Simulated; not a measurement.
# V₄Cu₃AgO₁₂: geometry relaxation (part 1 of 2)

V₄Cu₃AgO₁₂ (20 atoms in the cell), computed with DFT, PBE, plane-wave PAW, default files, scalar-relativistic, no spin polarisation.

The structure derives from an entry of the Crystallography Open Database.

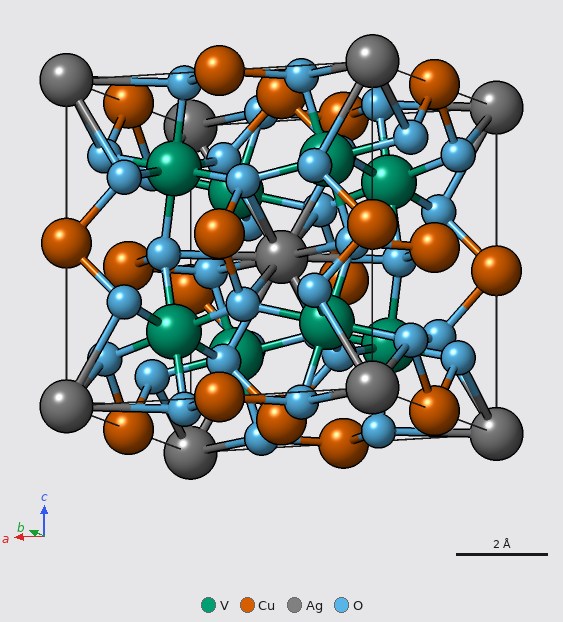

Fig. 1: The starting structure (ball-and-stick view of the cell 2 times as large as that of the calculation, set on its symmetry axes, seen at an oblique angle). An atom can appear more than once, as a periodic image.

**Input file**
```yaml
crystal:
  lattice:
    - [-3.63952, 3.63952, 3.63952]
    - [3.63952, -3.63952, 3.63952]
    - [3.63952, 3.63952, -3.63952]
  atoms:
    - { symbol: V, position: [0.5, 0.5, 0.5] }
    - { symbol: V, position: [0.0, 0.0, 0.5] }
    - { symbol: V, position: [0.5, 0.0, 0.0] }
    - { symbol: V, position: [0.0, 0.5, 0.0] }
    - { symbol: Cu, position: [0.0, 0.5, 0.5] }
    - { symbol: Cu, position: [0.5, 0.0, 0.5] }
    - { symbol: Cu, position: [0.5, 0.5, 0.0] }
    - { symbol: Ag, position: [0.0, 0.0, 0.0] }
    - { symbol: O, position: [0.1889, 0.3088, 0.4977] }
    - { symbol: O, position: [0.8111, 0.6912, 0.5023] }
    - { symbol: O, position: [0.8111, 0.3088, 0.1199] }
    - { symbol: O, position: [0.1889, 0.6912, 0.8801] }
    - { symbol: O, position: [0.4977, 0.1889, 0.3088] }
    - { symbol: O, position: [0.5023, 0.8111, 0.6912] }
    - { symbol: O, position: [0.1199, 0.8111, 0.3088] }
    - { symbol: O, position: [0.8801, 0.1889, 0.6912] }
    - { symbol: O, position: [0.3088, 0.4977, 0.1889] }
    - { symbol: O, position: [0.6912, 0.5023, 0.8111] }
    - { symbol: O, position: [0.3088, 0.1199, 0.8111] }
    - { symbol: O, position: [0.6912, 0.8801, 0.1889] }
kpoints:
  mp_grid: { grid: [4, 4, 4] }
scf:
  occupations: { method: fermi_dirac, width: 0.02 }
hamiltonian:
  xc: pbe
  pseudopotentials: { kind: paw }
output:
  forces: true
  stress: true
  populations: true
  efg:
    quadrupole_moments_barn: { V: -0.052, Cu: -0.22, O: -0.02558 }
    contact_densities: true
relax:
  f_tol: 0.02
  max_steps: 60
```

Run on 2 threads of Intel Xeon @ 2.50GHz (Skylake/Cascade Lake), 189 GiB of memory available, shared host.

Launched with:
```bash
dft run input.yaml --threads 2 --pin off --max-ram 5120MiB --backend cpu --events-out ev --progress --plain --runs-dir out
```

**The program's output**
```
Warning: output.stress: scf.convergence.dr2_threshold = 1e-7 eV (the SCF's general default) is looser than the 2e-9 eV advised for a printed stress (1e-10 eV for each atom of the cell: 20). What an SCF threshold leaves in a stress goes as its square root, and in the free energy as the threshold itself, and one threshold admits the most on a small cell: of the crystals measured, under no hybrid functional and no lock of the moments, on runs that ended without the residual-converged pass, on stresses that held no estimate of that error, the worst erred by over 100 MPa in a component at 1e-7 eV an atom and by under 5 at 1e-10. Every solve of this run answers to scf.convergence.dr2_threshold, and the tensor of one is reported: a single SCF on the reported geometry and on this run's grids (its basis.xc_grid and basis.ecutrho_ratio typed), with scf.convergence.dr2_threshold at 2e-9 eV or tighter, prints it and tightens no other solve. Else set scf.convergence.dr2_threshold to 2e-9 eV or tighter. The threshold is an SCF's pass mark: one that does not reach it within its budget of iterations ends unconverged, or closes short of it on a stop that the run arms, and scf.convergence.dr2_threshold's page says what that costs each kind of run
Ag: output.efg is read without spin–orbit coupling, which moves field gradients at and beside such atoms by some per cent and up to a factor of two; PAW files take it under magnetization.noncollinear and magnetization.spin_orbit
Engine: dft, x86_64-unknown-linux-gnu
Pseudopotentials: kind: paw
Pseudopotential: V, paw, valence charge 13, recommended cutoff 420 eV (normal), V.paw
Pseudopotential: Cu, paw, valence charge 19, recommended cutoff 420 eV (normal), Cu.paw
Pseudopotential: Ag, paw, valence charge 19, recommended cutoff 420 eV (normal), Ag.paw
Pseudopotential: O, paw, valence charge 6, recommended cutoff 420 eV (normal), O.paw
Functional definition: PBE
  parameter kappa = 0.804
  parameter beta = 0.06672455060314922
  exchange = pbe_x(kappa = kappa, mu = beta*pi^2/3)
  correlation = pbe_c(beta = beta)
Crystal: 20 atoms, lattice volume = 192.838 Å³
Basis set: ecut = 420 eV, 3781 PW (Γ), exchange–correlation on 90×90×90 points (8 copies of the dense FFT grid, shifted against one another)
Bands: 120, of which v1, the nominal top of the filled ones, is band 100 counted from 1 (99 counted from 0)
Symmetry: 24 space group operations
Space group: Im-3 (ITA 204), of the structure as read, at distance tolerance 5.8e-5 Å
k-points: 8 of 64
Non-local potential: V, projectors of the file, l = 0: 3, l = 1: 2, l = 2: 3, l = 3: 1
Non-local potential: Cu, projectors of the file, l = 0: 3, l = 1: 2, l = 2: 3, l = 3: 1
Non-local potential: Ag, projectors of the file, l = 0: 3, l = 1: 2, l = 2: 2, l = 3: 1
Non-local potential: O, projectors of the file, l = 0: 2, l = 1: 2, l = 2: 1
PAW form: soft (Blöchl's): semilocal exchange-correlation on the pseudo side does not see the compensation charge
PAW one-centre angular grid: V, 590 points (default); XC on 64 Gauss nodes
PAW one-centre angular grid: Cu, 590 points (default); XC on 64 Gauss nodes
PAW one-centre angular grid: Ag, 590 points (default); XC on 64 Gauss nodes
PAW one-centre angular grid: O, 110 points (default); XC on 64 Gauss nodes
Initial density: superposition of atomic densities (neutral atoms: chi_scale 0, normalization atom), corrected by the library's trained network
Initial wavefunctions: pseudopotential atomic-orbital guess
Functional: x = pbe(κ = 0.804, μ = 0.2195149727645171), c = pbe(β = 0.06672455060314922)
SCF iter   1: F=—  HF=-45927.422991 eV  |F-HF|=—  |Δ(HF+E_count)|=         —  Δρ=1.30e-2  dr2=2.25e-1  ethr=1.77e-3  ⟨swp⟩=5.4  Hψ=3074  notcnv=0  defer=19
preconditioner: auto → Resta (q_TF=auto, 2.745 Å⁻¹)  ε∞=15.3  [insulator: Δε(μ)=0.133 eV  Ē_g=8.253 eV  σ=0.020 eV  W_gap=0.74  n_scr=78 (ndim 8)  ℏωp=31.2 eV  f_vac=0.000  D(μ)=3.62/eV (n_scr^D=18)  ε∞_Penn≈15.3]
SCF iter   2: F=—  HF=-45927.392390 eV  |F-HF|=—  |Δ(HF+E_count)|=   3.06e-2  Δρ=4.25e-3  dr2=2.44e-2  ethr=1.12e-4  ⟨swp⟩=2.0  Hψ=1258  notcnv=0  defer=82
SCF iter   3: F=—  HF=-45927.387678 eV  |F-HF|=—  |Δ(HF+E_count)|=   4.71e-3  Δρ=1.97e-3  dr2=6.22e-3  ethr=1.22e-5  ⟨swp⟩=2.4  Hψ=1478  notcnv=0  defer=83
SCF iter   4: F=—  HF=-45927.387148 eV  |F-HF|=—  |Δ(HF+E_count)|=   5.30e-4  Δρ=6.74e-4  dr2=6.07e-4  ethr=3.11e-6  ⟨swp⟩=2.0  Hψ=1387  notcnv=0  defer=83
SCF iter   5: F=—  HF=-45927.387202 eV  |F-HF|=—  |Δ(HF+E_count)|=   5.39e-5  Δρ=1.43e-4  dr2=2.83e-5  ethr=3.03e-7  ⟨swp⟩=2.0  Hψ=1320  notcnv=0  defer=83
SCF iter   6: F=-45927.387203 eV  HF=-45927.387205 eV  |F-HF|=1.37e-6  |Δ(HF+E_count)|=   2.89e-6  Δρ=3.43e-5  dr2=2.44e-6  ethr=5.00e-9  ⟨swp⟩=3.8  Hψ=2674  notcnv=0
SCF 1 converged in 6 iterations: F = -45927.387203 eV  dr2 = 2.44e-6
  greatest PAW one-centre occupation: 1.000 electrons in one spin orbital (limit 2), on the Cu atom at site 6 (counted from 0), in its partial waves of l = 0
relax step   1: F+E_penalty+E_count = -45927.38720317 eV  Δ(F+E_penalty+E_count) = +0.000e0 eV  max|allowed force component| = 3.181e-1 eV/Å  Δτ_max = 0.0000 Å  (6 SCF iters, dr2 threshold 1.00e-5 eV, accepted)
Initial density: handed on by an earlier stage of this run
Initial wavefunctions: those handed on with the density
iter 1 solved again at ethr=2.39e-5 eV; its pass at ethr=3.10e-3 eV (dr2=4.77e-2 eV) is discarded
SCF iter   1: F=—  HF=-45927.440398 eV  |F-HF|=—  |Δ(HF+E_count)|=         —  Δρ=5.07e-3  dr2=4.78e-2  ethr=2.39e-5  ⟨swp⟩=1.1  Hψ=2391  notcnv=0  defer=79
preconditioner: auto → Resta (q_TF=auto, 2.745 Å⁻¹)  ε∞=15.2  [insulator: Δε(μ)=0.140 eV  Ē_g=8.273 eV  σ=0.020 eV  W_gap=0.76  n_scr=78 (ndim 8)  ℏωp=31.2 eV  f_vac=0.000  D(μ)=3.79/eV (n_scr^D=18)  ε∞_Penn≈15.2]
SCF iter   2: F=—  HF=-45927.437920 eV  |F-HF|=—  |Δ(HF+E_count)|=   2.48e-3  Δρ=1.08e-3  dr2=2.81e-3  ethr=2.39e-5  ⟨swp⟩=2.0  Hψ=923  notcnv=0  defer=79
SCF iter   3: F=—  HF=-45927.437796 eV  |F-HF|=—  |Δ(HF+E_count)|=   1.24e-4  Δρ=8.00e-4  dr2=1.76e-3  ethr=1.40e-6  ⟨swp⟩=2.2  Hψ=1167  notcnv=0  defer=79
SCF iter   4: F=—  HF=-45927.437677 eV  |F-HF|=—  |Δ(HF+E_count)|=   1.19e-4  Δρ=1.77e-4  dr2=7.53e-5  ethr=8.78e-7  ⟨swp⟩=1.8  Hψ=891  notcnv=0  defer=79
SCF iter   5: F=—  HF=-45927.437665 eV  |F-HF|=—  |Δ(HF+E_count)|=   1.21e-5  Δρ=4.93e-5  dr2=9.25e-6  ethr=3.76e-8  ⟨swp⟩=2.0  Hψ=1320  notcnv=0  defer=79
SCF iter   6: F=-45927.437662 eV  HF=-45927.437663 eV  |F-HF|=8.76e-7  |Δ(HF+E_count)|=   1.74e-6  Δρ=1.80e-5  dr2=1.32e-6  ethr=3.16e-9  ⟨swp⟩=3.2  Hψ=2611  notcnv=0
SCF 2 converged in 6 iterations: F = -45927.437662 eV  dr2 = 1.32e-6
relax step   2: F+E_penalty+E_count = -45927.43766218 eV  Δ(F+E_penalty+E_count) = -5.046e-2 eV  max|allowed force component| = 8.947e-2 eV/Å  Δτ_max = 0.0236 Å  (6 SCF iters, dr2 threshold 6.33e-6 eV, accepted)
SCF iter   1: F=—  HF=-45927.443116 eV  |F-HF|=—  |Δ(HF+E_count)|=         —  Δρ=3.35e-3  dr2=1.99e-2  ethr=1.29e-5  ⟨swp⟩=2.8  Hψ=1738  notcnv=0  defer=82
preconditioner: auto → Resta (q_TF=auto, 2.745 Å⁻¹)  ε∞=15.2  [insulator: Δε(μ)=0.139 eV  Ē_g=8.270 eV  σ=0.020 eV  W_gap=0.77  n_scr=78 (ndim 8)  ℏωp=31.2 eV  f_vac=0.000  D(μ)=3.88/eV (n_scr^D=18)  ε∞_Penn≈15.2]
SCF iter   2: F=—  HF=-45927.442059 eV  |F-HF|=—  |Δ(HF+E_count)|=   1.06e-3  Δρ=5.81e-4  dr2=9.01e-4  ethr=9.94e-6  ⟨swp⟩=1.5  Hψ=1119  notcnv=0  defer=85
SCF iter   3: F=—  HF=-45927.441948 eV  |F-HF|=—  |Δ(HF+E_count)|=   1.11e-4  Δρ=4.83e-4  dr2=5.99e-4  ethr=4.50e-7  ⟨swp⟩=1.5  Hψ=889  notcnv=0  defer=85
SCF iter   4: F=—  HF=-45927.441879 eV  |F-HF|=—  |Δ(HF+E_count)|=   6.91e-5  Δρ=8.45e-5  dr2=1.76e-5  ethr=2.99e-7  ⟨swp⟩=1.8  Hψ=890  notcnv=0  defer=85
SCF iter   5: F=—  HF=-45927.442091 eV  |F-HF|=—  |Δ(HF+E_count)|=   2.12e-4  Δρ=2.42e-5  dr2=2.19e-6  ethr=8.82e-9  ⟨swp⟩=2.0  Hψ=1307  notcnv=0  defer=85
SCF iter   6: F=-45927.442090 eV  HF=-45927.442091 eV  |F-HF|=2.88e-7  |Δ(HF+E_count)|=   4.78e-7  Δρ=1.12e-5  dr2=4.64e-7  ethr=2.50e-10  ⟨swp⟩=4.0  Hψ=2978  notcnv=0
SCF 3 converged in 6 iterations: F = -45927.442090 eV  dr2 = 4.64e-7
relax step   3: F+E_penalty+E_count = -45927.44209035 eV  Δ(F+E_penalty+E_count) = -4.428e-3 eV  max|allowed force component| = 3.992e-2 eV/Å  Δτ_max = 0.0055 Å  (6 SCF iters, dr2 threshold 5.00e-7 eV, accepted)
SCF iter   1: F=—  HF=-45927.444355 eV  |F-HF|=—  |Δ(HF+E_count)|=         —  Δρ=3.06e-3  dr2=1.60e-2  ethr=8.19e-5  ⟨swp⟩=2.2  Hψ=1265  notcnv=0  defer=82
preconditioner: auto → Resta (q_TF=auto, 2.745 Å⁻¹)  ε∞=15.2  [insulator: Δε(μ)=0.139 eV  Ē_g=8.270 eV  σ=0.020 eV  W_gap=0.77  n_scr=78 (ndim 8)  ℏωp=31.2 eV  f_vac=0.000  D(μ)=3.87/eV (n_scr^D=18)  ε∞_Penn≈15.2]
SCF iter   2: F=—  HF=-45927.443513 eV  |F-HF|=—  |Δ(HF+E_count)|=   8.42e-4  Δρ=5.65e-4  dr2=7.48e-4  ethr=8.02e-6  ⟨swp⟩=1.5  Hψ=1119  notcnv=0  defer=85
SCF iter   3: F=—  HF=-45927.443424 eV  |F-HF|=—  |Δ(HF+E_count)|=   8.91e-5  Δρ=4.56e-4  dr2=4.79e-4  ethr=3.74e-7  ⟨swp⟩=1.8  Hψ=919  notcnv=0  defer=85
SCF iter   4: F=—  HF=-45927.443389 eV  |F-HF|=—  |Δ(HF+E_count)|=   3.54e-5  Δρ=7.56e-5  dr2=1.01e-5  ethr=2.40e-7  ⟨swp⟩=1.8  Hψ=890  notcnv=0  defer=85
SCF iter   5: F=—  HF=-45927.443571 eV  |F-HF|=—  |Δ(HF+E_count)|=   1.82e-4  Δρ=2.34e-5  dr2=1.50e-6  ethr=5.07e-9  ⟨swp⟩=2.2  Hψ=1671  notcnv=0  defer=85
SCF iter   6: F=—  HF=-45927.443570 eV  |F-HF|=—  |Δ(HF+E_count)|=   3.56e-7  Δρ=9.87e-6  dr2=3.05e-7  ethr=7.50e-10  ⟨swp⟩=2.1  Hψ=1329  notcnv=0  defer=85
SCF iter   7: F=-45927.443570 eV  HF=-45927.443570 eV  |F-HF|=1.02e-8  |Δ(HF+E_count)|=   6.87e-9  Δρ=2.56e-6  dr2=2.01e-8  ethr=5.00e-11  ⟨swp⟩=3.6  Hψ=2662  notcnv=0
SCF 4 converged in 7 iterations: F = -45927.443570 eV  dr2 = 2.01e-8
relax step   4: F+E_penalty+E_count = -45927.44357023 eV  Δ(F+E_penalty+E_count) = -1.480e-3 eV  max|allowed force component| = 1.170e-3 eV/Å  Δτ_max = 0.0050 Å  (7 SCF iters, accepted)
```

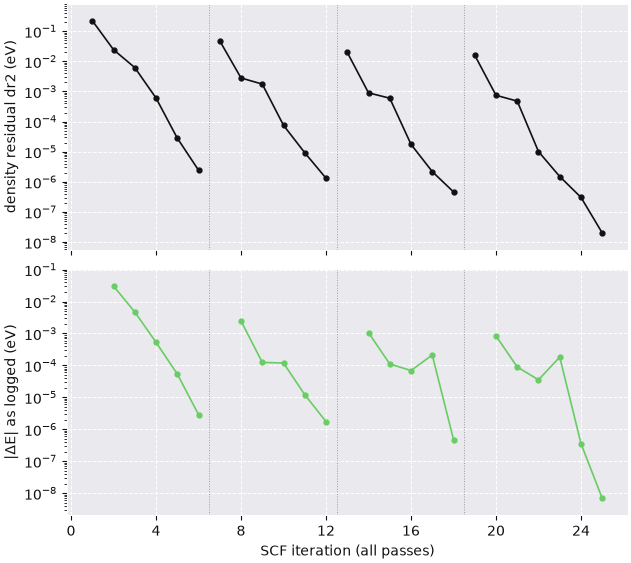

Fig. 2: Convergence of the self-consistent field: density residual dr2 and size of the energy change against the SCF iteration. The dotted lines part the SCF passes of the relaxation: geometry steps, rejected trials and re-solves on a re-selected basis. The passes take 6, 6, 6 and 7 iterations.

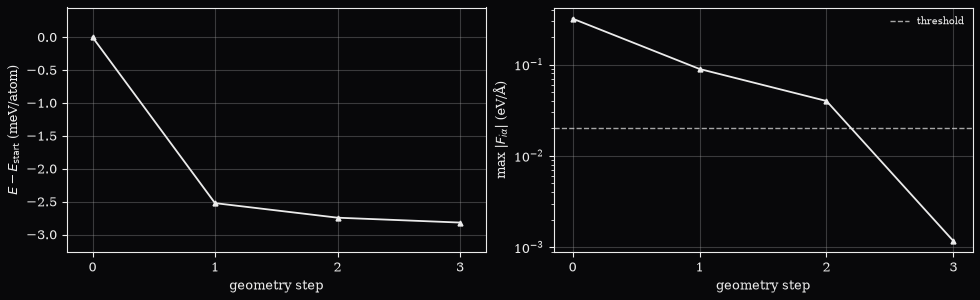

Fig. 3: Progress of the relaxation, step by step (the first geometry is step 0 here and step 1 in the log).

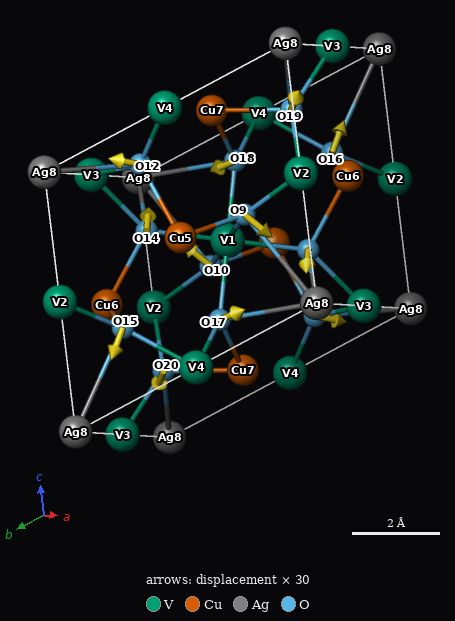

Fig. 4: The starting structure with the displacements as yellow arrows, magnified 30 times (ball-and-stick view of the cell of the calculation, seen at an oblique angle). After 3 geometry steps the energy has fallen by 2.8 meV per atom. The largest force component goes from 0.32 to 0.0012 eV/Å. The largest moves, 0.028 Å, are those of 12 atoms (O9, O10, O11, O12 and others). V and Cu and Ag stay in place. The lattice vectors keep their values. Among the contacts that change: Ag8–O10 2.635 → 2.607 Å, Cu5–O10 1.956 → 1.970 Å. The space group stays Im-3 (No. 204). (Atoms are counted from 1 in the order of the input.)

```
NSCF: frozen V_eff on 8 k-points
the band table was solved once a step of the walk had ended and its energy, with any forces and stress, was formed, with the checks that follow a solve (3812 applications of the Hamiltonian). They found nothing against the state; the energy, forces and stress were not computed again (output.eigenvalues in the input reference)
SCF converged after 7 iterations
Free energy (F): -45927.443570 eV
Harris-Foulkes:  -45927.443570 eV  (|F-HF|=1.02e-8)
Internal energy: -45927.437684 eV  (E = F + TS)
E sigma→0 (E₀):  -45927.440627 eV
Entropy (-TS):   -0.005886 eV (-0.294 meV/atom)
Fermi energy:    12.497798 eV
--- Per-component energies (eV) ---
  E_band       = -2237.012614
  E_kinetic    = 4860.722482
  E_local      = -23596.276277  (includes V_loc(G=0)·N_el)
  E_nonlocal   = 1641.995891
  E_hartree    = 10099.407889
  E_xc         = -1853.944671
  E_vxc        = -2364.291664  (∫ρ·V_xc dr)
  E_paw        = -15233.110062  (= ΣΔE_a)
  E_vpaw       = -2978.008344  (= ΣTr[D̂ρ^β])
  E_aug_tail   = 0.031724  (compensation charges beyond the density's cutoff)
  E_ewald      = -21846.264661
  E_smearing   = -0.005886  (= −TS)
  E_closure    = 0.000000  (closes the sum)
  Σ components = -45927.443570   (vs F -45927.443570, Δ=0.00e0)
--- Forces (eV/Å), atoms counted from 1 ---
  atom   1  V      0.00000000    -0.00000000    -0.00000000
  atom   2  V      0.00000000    -0.00000000     0.00000000
  atom   3  V      0.00000000    -0.00000000     0.00000000
  atom   4  V      0.00000000    -0.00000000     0.00000000
  atom   5  Cu     0.00000000    -0.00000000     0.00000000
  atom   6  Cu     0.00000000    -0.00000000     0.00000000
  atom   7  Cu     0.00000000    -0.00000000     0.00000000
  atom   8  Ag     0.00000000    -0.00000000    -0.00000000
  atom   9  O     -0.00001318     0.00116980     0.00000000
  atom  10  O      0.00001318    -0.00116980    -0.00000000
  atom  11  O     -0.00001318    -0.00116980     0.00000000
  atom  12  O      0.00001318     0.00116980     0.00000000
  atom  13  O     -0.00000000    -0.00001318     0.00116980
  atom  14  O      0.00000000     0.00001318    -0.00116980
  atom  15  O     -0.00000000    -0.00001318    -0.00116980
  atom  16  O      0.00000000     0.00001318     0.00116980
  atom  17  O      0.00116980     0.00000000    -0.00001318
  atom  18  O     -0.00116980     0.00000000     0.00001318
  atom  19  O     -0.00116980     0.00000000    -0.00001318
  atom  20  O      0.00116980     0.00000000     0.00001318
  max |Σ_I F_I| component: 1.39e-17 eV/Å
--- Stress (GPa, compression-positive) ---
        2.751029      -0.000000       0.000000
       -0.000000       2.751029      -0.000000
       -0.000000      -0.000000       2.751029
  P = ⅓ Tr σ = 2.7510 GPa (27.510 kbar)
```

The run behind this (20 atoms in its input) took 39 s of wall time on 2 threads of Intel Xeon at 2.5 GHz (Skylake/Cascade Lake). The machine was shared, so the time is rough. The program was a development build.
